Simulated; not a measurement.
## Energy of NiTe along a strain of the cell

System: NiTe (4 atoms in the cell).
Method: DFT PBE, scalar-relativistic, plane waves, PAW, no spin polarisation.

The 5 runs differ only in the geometry, by a strain of the cell at fixed fractional positions. Against run 3, the strain is εxx = −0.13 η, εyy = −0.13 η and εzz = η. The structure derives from an entry of the Crystallography Open Database.

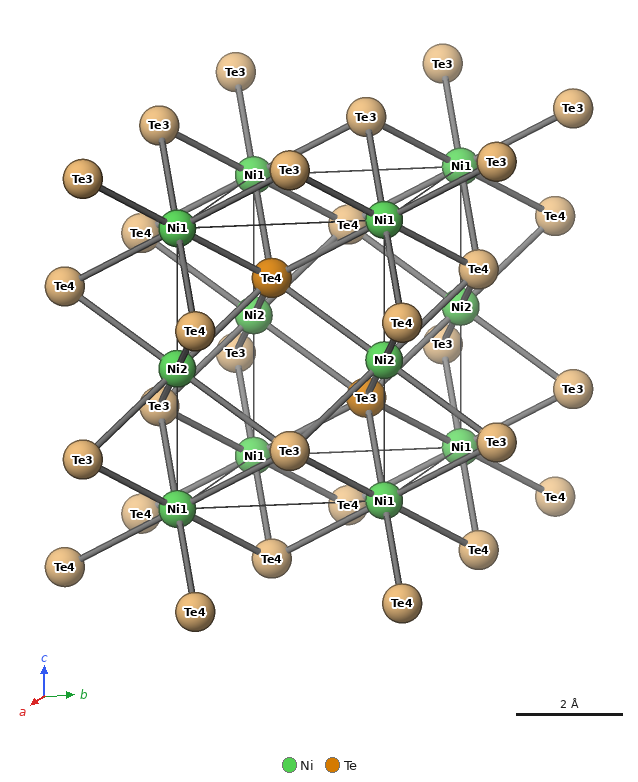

Figure 1. The structure of run 3 (ball-and-stick view of the cell of the calculation, seen slightly off an axis; neighbours outside the cell are drawn fainter; atoms are numbered from 1 in the order of the input).

**Input of run 3**
```yaml
crystal:
  lattice:
    - [3.9493161314, 0.0, 0.0]
    - [-1.9746580657, 3.4202080974, 0.0]
    - [0.0, 0.0, 5.5077162769]
  atoms:
    - { symbol: Ni, position: [0.0, 0.0, 0.0] }
    - { symbol: Ni, position: [0.0, 0.0, 0.5] }
    - { symbol: Te, position: [0.3333333333, 0.6666666667, 0.25] }
    - { symbol: Te, position: [0.6666666667, 0.3333333333, 0.75] }
basis:
  ecutwfc: 520.0
kpoints:
  mp_grid: { grid: [12, 12, 8] }
hamiltonian:
  xc: pbe
scf:
  occupations: { method: gaussian, width: 0.15 }
output:
  forces: true
  stress: true
  eigenvalues: true
```

Command:
```bash
dft run input.yaml --threads 4 --pin off --max-ram 8192MiB --backend cpu --events-out ev --progress --plain --runs-dir out
```

Lattice vectors (Å) and fractional positions of run 3:
```
   3.949316    0.000000    0.000000
  -1.974658    3.420208    0.000000
   0.000000    0.000000    5.507716
Ni  0.000000  0.000000  0.000000
Ni  0.000000  0.000000  0.500000
Te  0.333333  0.666667  0.250000
Te  0.666667  0.333333  0.750000
```

Run 4 differs from it as follows:
```diff
-    - [3.9493161314, 0.0, 0.0]
-    - [-1.9746580657, 3.4202080974, 0.0]
-    - [0.0, 0.0, 5.5077162769]
+    - [3.9357187219, 0.0, 0.0]
+    - [-1.9678593609, 3.4084323954, 0.0]
+    - [0.0, 0.0, 5.656808519]
```

**Results, with one run withheld**

```tsv
run	strain parameter η (%)	free energy per atom, from the lowest run given (meV)	pressure (GPa)
1	−5.2342	4.26	4.59
2	−2.6461	0.00	2.38
3	0.0000	5.72	0.50
4	2.7077	?	?
5	5.4755	40.91	−2.54
```

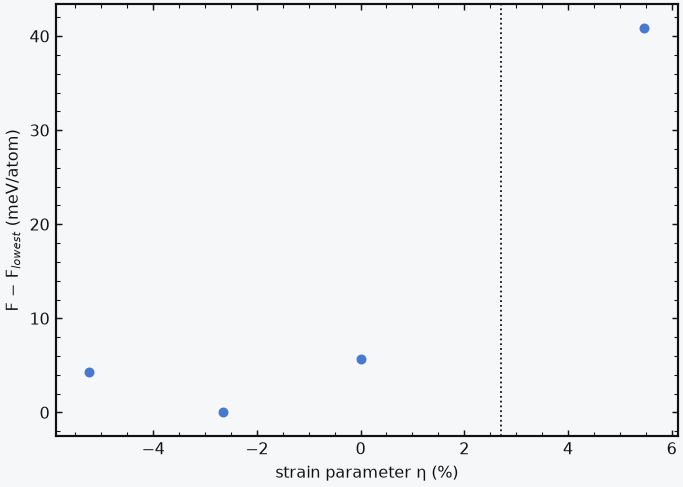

Figure 2. Free energy per atom of the runs given; the dotted line marks run 4.

Estimate the energy of run 4 from the others.

A quadratic polynomial in the coordinate, fitted to the 4 runs given, misses them by at most 0.62 meV per atom. With x = η + 0.6012, it reads F = 3.4889 + 2.6037 x + 0.58688 x² (meV per atom). At run 4 it gives 18.53 meV per atom, and the run itself gives 19.81. The fit has its minimum at η = −2.8195 %. So low a polynomial doesn't follow these energies more closely.

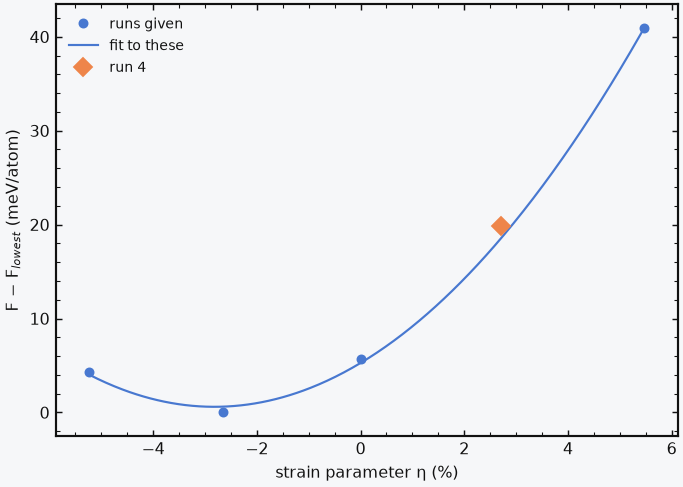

Figure 3. The fit and the withheld run.

**Output, shortened to warnings, some set-up lines, iterations and results (run 4)**
```
Basis set: ecut = 520 eV, 2055 PW (Γ), exchange–correlation on 60×60×90 points (8 copies of the dense FFT grid, shifted against one another)
Symmetry: 24 space group operations
k-points: 95 of 1152
Initial density: superposition of atomic densities (neutral atoms: chi_scale 0, normalization atom), corrected by the library's trained network
[...]
SCF iter   1: F=—  HF=-25639.974723 eV  |F-HF|=—  |Δ(HF+E_count)|=         —  Δρ=3.31e-3  dr2=2.58e-3  ethr=1.77e-3  ⟨swp⟩=6.7  Hψ=15456  notcnv=0
SCF iter   2: F=—  HF=-25639.973896 eV  |F-HF|=—  |Δ(HF+E_count)|=   8.27e-4  Δρ=2.24e-3  dr2=2.71e-3  ethr=3.80e-6  ⟨swp⟩=2.1  Hψ=7901  notcnv=0
SCF iter   3: F=—  HF=-25639.973561 eV  |F-HF|=—  |Δ(HF+E_count)|=   3.35e-4  Δρ=9.63e-4  dr2=3.61e-4  ethr=3.80e-6  ⟨swp⟩=2.0  Hψ=4712  notcnv=0
SCF iter   4: F=—  HF=-25639.973501 eV  |F-HF|=—  |Δ(HF+E_count)|=   6.00e-5  Δρ=1.94e-4  dr2=1.82e-5  ethr=5.31e-7  ⟨swp⟩=2.0  Hψ=4852  notcnv=0
SCF iter   5: F=—  HF=-25639.973511 eV  |F-HF|=—  |Δ(HF+E_count)|=   1.07e-5  Δρ=2.77e-5  dr2=2.13e-7  ethr=2.68e-8  ⟨swp⟩=2.0  Hψ=4675  notcnv=0
SCF iter   6: F=—  HF=-25639.973511 eV  |F-HF|=—  |Δ(HF+E_count)|=   5.79e-8  Δρ=1.82e-5  dr2=1.78e-7  ethr=1.47e-10  ⟨swp⟩=9.2  Hψ=20630  notcnv=0
SCF iter   7: F=—  HF=-25639.973511 eV  |F-HF|=—  |Δ(HF+E_count)|=  3.60e-10  Δρ=1.44e-5  dr2=1.11e-7  ethr=2.61e-10  ⟨swp⟩=1.0  Hψ=3742  notcnv=0
SCF iter   8: F=-25639.973511 eV  HF=-25639.973511 eV  |F-HF|=6.42e-9  |Δ(HF+E_count)|=   1.13e-8  Δρ=3.43e-6  dr2=6.47e-9  ethr=1.47e-10  ⟨swp⟩=4.0  Hψ=13912  notcnv=0
SCF 1 converged in 8 iterations: F = -25639.973511 eV  dr2 = 6.47e-9
SCF converged after 8 iterations
Free energy (F): -25639.973511 eV
Harris-Foulkes:  -25639.973511 eV  (|F-HF|=6.42e-9)
Internal energy: -25639.942353 eV  (E = F + TS)
E sigma→0 (E₀):  -25639.957932 eV
Entropy (-TS):   -0.031159 eV (-7.790 meV/atom)
Fermi energy:    14.127770 eV
--- Per-component energies (eV) ---
  E_band       = -1085.556172
  E_kinetic    = 931.107686
  E_local      = -10460.845655  (includes V_loc(G=0)·N_el)
  E_nonlocal   = 667.993661
  E_hartree    = 5021.189244
  E_xc         = -417.302955
  E_vxc        = -425.979965  (∫ρ·V_xc dr)
  E_paw        = -12600.371078  (= ΣΔE_a)
  E_vpaw       = -1840.219538  (= ΣTr[D̂ρ^β])
  E_aug_tail   = 0.000419  (compensation charges beyond the density's cutoff)
  E_ewald      = -8781.713674
  E_smearing   = -0.031159  (= −TS)
  E_closure    = -0.000000  (closes the sum)
  Σ components = -25639.973511   (vs F -25639.973511, Δ=0.00e0)
--- Forces (eV/Å), atoms counted from 1 ---
  atom   1  Ni     0.00000000    -0.00000000     0.00000000
  atom   2  Ni     0.00000000     0.00000000     0.00000000
  atom   3  Te     0.00000000     0.00000000     0.00000000
  atom   4  Te     0.00000000    -0.00000000     0.00000000
  max |Σ_I F_I| component: 8.67e-19 eV/Å
--- Stress (GPa, compression-positive) ---
        1.007723       0.000000       0.000000
        0.000000       1.007723       0.000000
        0.000000       0.000000      -5.377216
  P = ⅓ Tr σ = -1.1206 GPa (-11.206 kbar)
```

Notes: The run has no spin polarisation, so a magnetic state may lie lower.

Cost: 5 timed runs behind this (PBE single point; inputs of 4 atoms) took 5.6 to 7.1 s of wall time each (median 6.1 s), on 4 threads of Arm Neoverse V1. The hosts were shared, so the times are rough. The program was a development build.
